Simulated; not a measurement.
# Single-point calculation of MnNi3

MnNi3 (Pm-3m, 4 atoms in the cell), computed with DFT PBEsol, scalar-relativistic, plane waves, PAW, spin-polarised.

The structure derives from an entry of the Crystallography Open Database. Figures and captions count atoms from 1; the log counts them from 0 in places.

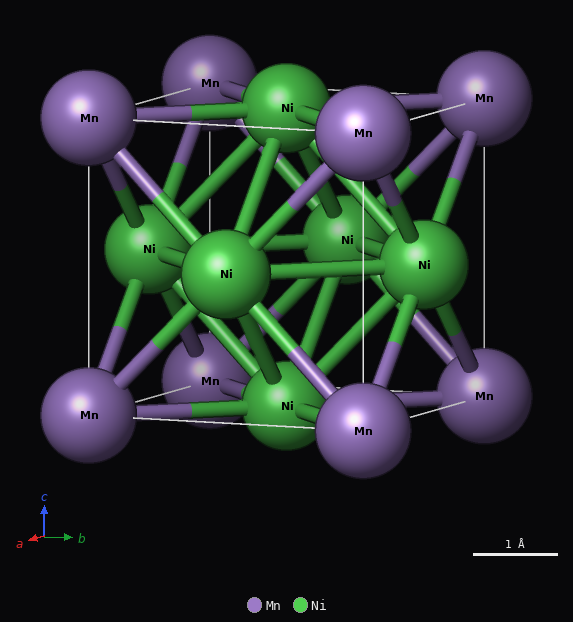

*The input geometry (ball-and-stick view of the cell of the calculation, seen slightly off an axis).*

Near neighbours in the crystal (not all of them lie inside the picture): Mn has 12 Ni at 2.54 Å; Ni has 4 Mn at 2.54 Å and 8 Ni at 2.54 Å.

The input
```yaml
crystal:
  lattice:
    - [3.593, 0.0, 0.0]
    - [0.0, 3.593, 0.0]
    - [0.0, 0.0, 3.593]
  atoms:
    - { symbol: Mn, position: [0.0, 0.0, 0.0], spin: 3.19 }
    - { symbol: Ni, position: [0.0, 0.5, 0.5], spin: 0.58 }
    - { symbol: Ni, position: [0.5, 0.0, 0.5], spin: 0.58 }
    - { symbol: Ni, position: [0.5, 0.5, 0.0], spin: 0.58 }
magnetization:
  spin_polarized: true
basis:
  ecutwfc: 500
  fft_grid_basis: typed
kpoints:
  mp_grid: { grid: [10, 10, 10] }
hamiltonian:
  xc: pbesol
  pseudopotentials: { kind: paw }
scf:
  occupations: { method: gaussian, width: 0.05 }
  n_extra_bands: 10
output:
  forces: true
  stress: false
  eigenvalues: true
  bader: false
  write_density: false
  volumetric_format: npy
  populations: true
  band_densities:
    - { e_range: [-0.25, 0.25] }
    - { e_range: [-1.2, 0.0] }
    - { e_range: [0.0, 1.2] }
    - { e_range: [-8.69, -5.78] }
    - { e_range: [-5.78, -2.89] }
  dos:
    e_range: [-30, 8]
    de: 0.02
    method: { smearing: { sigma: 0.03, scheme: gaussian } }
    projected: { site_lists: { Mn: [Mn], Ni: [Ni] } }
checkpoint:
  read: start.run
  write: ck
  compress: false
  write_wavefunctions: false
  write_every: 100000
```

Machine: 2 threads of Intel Xeon @ 2.50GHz (Skylake/Cascade Lake), 189 GiB of memory available, shared host.

Command:
```bash
dft run input.yaml --threads 2 --pin off --max-ram 4096MiB --backend cpu --events-out ev --progress --plain --runs-dir out
```

The program's output
```
Warning: checkpoint.read: spin seed differs: saved d94b57003060…, current bda3fb5881b6…; the loaded state replaces the seed-built initial guess (but the starting_ns of a DFT+U solve that opens without the state's occupation matrices), so the run may converge into the producing seed's basin, or, where the symmetry group that follows from this deck's starting moments and starting_ns does not hold the saved magnetisation, lose that magnetisation at its first build. Where atoms have moved since the state was saved, this difference can also decide whether moments are moved with them. A self-consistent run of this deck without the state starts from its starting moments and, under a DFT+U term, its starting_ns
scf.n_extra_bands = 10 over 35 filled bands (N_el = 69.0): the run solves 45 bands
Engine: dft, x86_64-unknown-linux-gnu
Pseudopotentials: kind: paw
Pseudopotential: Mn, paw, valence charge 15, recommended cutoff 420 eV (normal), Mn.paw
Pseudopotential: Ni, paw, valence charge 18, recommended cutoff 420 eV (normal), Ni.paw
Functional definition: PBEsol
  exchange = pbesol_x
  correlation = pbesol_c
Crystal: 4 atoms, lattice volume = 46.384 Å³
Basis set: ecut = 500 eV, 1189 PW (Γ), exchange–correlation on 54×54×54 points (8 copies of the dense FFT grid, shifted against one another)
Bands: 45, of which v1, the nominal top of the filled ones, is band 35 counted from 1 (34 counted from 0)
Symmetry: 48 space group operations
Space group: Pm-3m (ITA 221), of the structure as read, at distance tolerance 3.6e-5 Å
Magnetic group: BNS 221.92 (UNI 1594), of the structure as read, at distance tolerance 3.6e-5 Å
k-points: 56 of 1000
Non-local potential: Mn, projectors of the file, l = 0: 3, l = 1: 2, l = 2: 3, l = 3: 1
Non-local potential: Ni, projectors of the file, l = 0: 3, l = 1: 2, l = 2: 3, l = 3: 1
PAW form: soft (Blöchl's): semilocal exchange-correlation on the pseudo side does not see the compensation charge
PAW frozen core: Mn, regenerated for the run's functional, and the local potential with it (the file was generated under x = pbe(κ = 0.804, μ = 0.2195149727645171), c = pbe(β = 0.06672455060314922))
PAW frozen core: Ni, regenerated for the run's functional, and the local potential with it (the file was generated under x = pbe(κ = 0.804, μ = 0.2195149727645171), c = pbe(β = 0.06672455060314922))
PAW one-centre angular grid: Mn, 590 points (default); XC on 64 Gauss nodes
PAW one-centre angular grid: Ni, 590 points (default); XC on 64 Gauss nodes
Initial density: read from a saved state, or passed on in memory by an earlier SCF of this step, an earlier step, the calling program or the single point that the run made first
Stability of the state it starts from, as read at its close in the collinear treatment: not read negative (Ritz values of 1 − χ₀K, real part plus size of imaginary part, from 0.56 to 0.98, by its mixing steps under the symmetry group of the SCF that read it); its run was given moments
Starting moments: Σ|m| = 4.93 μB on 4 of 4 sites; this step starts from the density that it was given
Initial wavefunctions: pseudopotential atomic-orbital guess
Functional: x = pbesol(κ = 0.804, μ = 0.12345679012345678), c = pbesol(β = 0.046)
iter 1 solved again at ethr=5.23e-9 eV; its pass at ethr=3.10e-3 eV (dr2=3.61e-6 eV) is discarded
SCF iter   1: F=—  HF=-21283.874360 eV  |F-HF|=—  |Δ(HF+E_count)|=         —  Δρ=1.11e-6 (↑8.39e-7 ↓1.11e-6)  dr2=1.07e-9  dr2_m=1.63e-10  M=4.920 μB ∫|m|=5.317 μB  β_m=0.30  ethr=5.23e-9  ⟨swp⟩=4.5  Hψ=34908  notcnv=0
preconditioner: auto → Kerker (q_TF=auto, 2.915 Å⁻¹)  [metal: Δε(μ)=0.010 eV  Ē_g=8.343 eV  σ=0.050 eV  W_gap=0.11  n_scr=18 (ndim 8)  ℏωp=33.2 eV  f_vac=0.000  D(μ)=4.93/eV (n_scr^D=80)]
spin=Collinear: Kerker preconditioning applied to the charge; magnetization (m = ρ↑ − ρ↓) channel mixes plain (no charge-response kernel on spin).
SCF iter   2: F=-21283.874360 eV  HF=-21283.874360 eV  |F-HF|=7.64e-10  |Δ(HF+E_count)|=   4.83e-7  Δρ=7.35e-7 (↑6.61e-7 ↓7.35e-7)  dr2=7.16e-10  dr2_m=1.09e-11  M=4.920 μB ∫|m|=5.317 μB  ethr=1.55e-12  ⟨swp⟩=6.8  Hψ=19605  notcnv=0
SCF 1 converged in 2 iterations: F = -21283.874360 eV  dr2 = 7.16e-10
  greatest PAW one-centre occupation: 1.002 electrons in one spin orbital (limit 2), on the Mn atom at site 0 (counted from 0), in its partial waves of l = 1
NSCF: frozen V_eff on 5 k-points
SCF converged after 2 iterations
Magnetization: 4.9203 μB (36.9601 up, 32.0399 down)
Absolute magnetization: 5.3195 μB (∫|ρ↑−ρ↓|, with the PAW one-centre terms)
Spin contamination: 0.1573 ħ² per cell (⟨S²⟩ above its minimum at these occupations)
Per-site moments (μB) at R_I (Å): [(3.1935803406766454, 1.048011799231347), (0.5826682044682208, 1.048011799231347), (0.5826682044682202, 1.048011799231347), (0.5826682044682203, 1.048011799231347)]
Free energy (F): -21283.874360 eV
Harris-Foulkes:  -21283.874360 eV  (|F-HF|=7.64e-10)
Internal energy: -21283.868198 eV  (E = F + TS)
E sigma→0 (E₀):  -21283.871279 eV
Entropy (-TS):   -0.006162 eV (-1.541 meV/atom)
Fermi energy:    17.058248 eV
--- Per-component energies (eV) ---
  E_band       = -1099.520452
  E_kinetic    = 1149.297008
  E_local      = -12340.507073  (includes V_loc(G=0)·N_el)
  E_nonlocal   = 2154.807568
  E_hartree    = 5139.190222
  E_xc         = -365.239061
  E_vxc        = -471.644801  (∫ρ·V_xc dr)
  E_paw        = -6056.422508  (= ΣΔE_a)
  E_vpaw       = -1869.856605  (= ΣTr[D̂ρ^β])
  E_aug_tail   = 0.000623  (compensation charges beyond the density's cutoff)
  E_ewald      = -10965.756493
  E_core_change = 0.761517  (= ΣΔE_core)
  E_smearing   = -0.006162  (= −TS)
  E_closure    = -0.000000  (closes the sum)
  Σ components = -21283.874360   (vs F -21283.874360, Δ=0.00e0)
--- Forces (eV/Å), atoms counted from 1 ---
  atom   1  Mn     0.00000000     0.00000000     0.00000000
  atom   2  Ni     0.00000000    -0.00000000    -0.00000000
  atom   3  Ni     0.00000000    -0.00000000    -0.00000000
  atom   4  Ni     0.00000000     0.00000000     0.00000000
  max |Σ_I F_I| component: 1.39e-28 eV/Å
--- Band table (eV; the first three rows and the last of 112) ---
  k-point 0 ↑: bands = ["-86.0626", "-86.0372", "-86.0372", "-63.1513", "-46.6334", "-46.6334", "-46.6334", "-46.5649", "-46.5649", "-46.5649", "-46.5149", "-46.5149", "-46.5149", "-32.0118", "-32.0118", "-32.0118", "8.3922", "12.3567", "12.3567", "12.9107", "13.0728", "13.0728", "13.0728", "14.8775", "14.8775", "14.8775", "15.9901", "15.9901", "16.4801", "16.6389", "16.6389", "16.6389", "16.8529", "16.8529", "17.1898", "17.1898", "17.1898", "19.4350", "19.4350", "19.4350", "25.9762", "25.9762", "26.4884", "30.7700", "30.7700"]
  k-point 1 ↑: bands = ["-86.0621", "-86.0378", "-86.0372", "-63.1512", "-46.6318", "-46.6318", "-46.6307", "-46.5654", "-46.5654", "-46.5650", "-46.5179", "-46.5162", "-46.5162", "-32.0126", "-32.0118", "-32.0118", "8.5188", "12.3927", "12.4226", "12.9552", "13.1133", "13.1173", "13.1173", "14.8295", "14.9144", "14.9144", "15.9458", "16.0072", "16.4385", "16.4484", "16.4484", "16.6390", "16.7946", "16.8161", "16.9928", "16.9928", "17.1893", "18.8193", "19.8572", "19.8572", "26.0052", "26.2595", "27.0575", "30.3607", "30.4040"]
  k-point 2 ↑: bands = ["-86.0605", "-86.0394", "-86.0372", "-63.1512", "-46.6271", "-46.6271", "-46.6226", "-46.5667", "-46.5667", "-46.5653", "-46.5263", "-46.5194", "-46.5194", "-32.0146", "-32.0120", "-32.0120", "8.8926", "12.4520", "12.6071", "13.0896", "13.2318", "13.2515", "13.2515", "14.6914", "15.0240", "15.0240", "15.8193", "15.9213", "15.9213", "16.0570", "16.3085", "16.6251", "16.6393", "16.6998", "16.6998", "16.7228", "17.1882", "17.5632", "20.7952", "20.7952", "26.0988", "26.3802", "28.9286", "29.1568", "29.1568"]
  k-point 55 ↓: bands = ["-85.2836", "-85.2836", "-85.2836", "-59.6282", "-45.9015", "-45.9010", "-45.9010", "-45.9010", "-45.7968", "-45.7968", "-45.7968", "-45.7472", "-45.7472", "-28.5639", "-28.5639", "-28.5639", "13.0390", "13.0390", "13.0390", "13.2241", "15.4729", "15.4729", "15.4729", "15.7282", "15.7282", "15.7282", "15.9925", "15.9925", "16.7175", "17.0084", "17.0084", "17.0084", "17.3018", "17.3018", "17.3018", "18.6762", "18.6762", "18.6762", "19.3922", "19.3922", "23.7255", "23.7255", "23.7255", "24.3232", "37.9421"]
--- Löwdin populations: 4 sites ---
  site symbol       q [e]    m [muB]
     0     Mn     14.7368     3.4125
     1     Ni     17.7921     0.5478
     2     Ni     17.7921     0.5478
     3     Ni     17.7921     0.5478
  spilling = 0.012853 (of n_electrons = 69.000000)
--- Band densities, each state counted as filled ---
  window                                       electrons  max residual (eV)  cut levels
  e_range: [-0.25, 0.25]             1.242000 + 1.020000             4.8e-4           0
  e_range: [-1.2, 0]                 5.917000 + 5.392000             7.3e-6           0
  e_range: [0, 1.2]                  0.942000 + 1.494000             4.8e-4           0
  e_range: [-8.69, -5.78]            0.595000 + 0.488000             3.2e-6           0
  e_range: [-5.78, -2.89]            5.866000 + 3.266000             4.6e-6           0
```

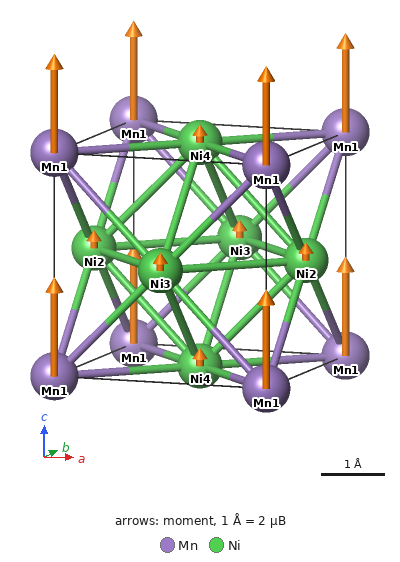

*Magnetic moments of the sites as orange arrows (ball-and-stick view of the cell of the calculation, seen slightly off an axis; atoms are numbered from 1 in the order of the input); small moments hardly show. The run is collinear, so the axis drawn is arbitrary.*

Site moments: Mn1 (3.19 μB); all 3 Ni atoms (0.58 μB). They are counted near the atoms and needn't add up to the moment of the cell.

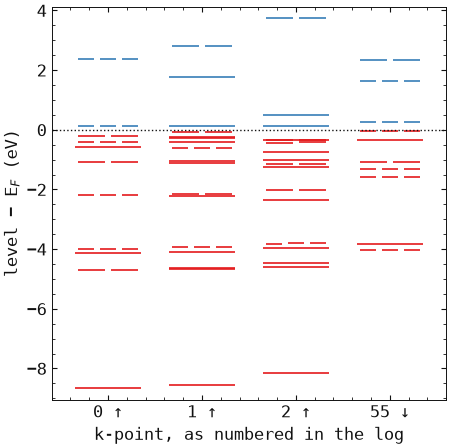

*Kohn–Sham levels near the Fermi level (dotted) at the few k-points that the log prints; levels within 0.02 eV of each other stand side by side.*

The system is metallic on the full mesh.

Results in brief

```tsv
quantity	value
outcome	converged
space group (tolerance 0.01 Å)	Pm-3m (221)
electrons treated	69
free energy	−21283.8744 eV
Fermi energy	17.058 eV
gap on the k-point mesh	none (metallic)
net moment of the cell	4.92 μB
integrated absolute moment	5.32 μB
largest force (length of the vector)	under 0.001 eV/Å
wall time	17 s (CPU time 31 s)
peak memory	0.58 GiB
```

Remarks

The program warns: the state was not tested for a lower one.
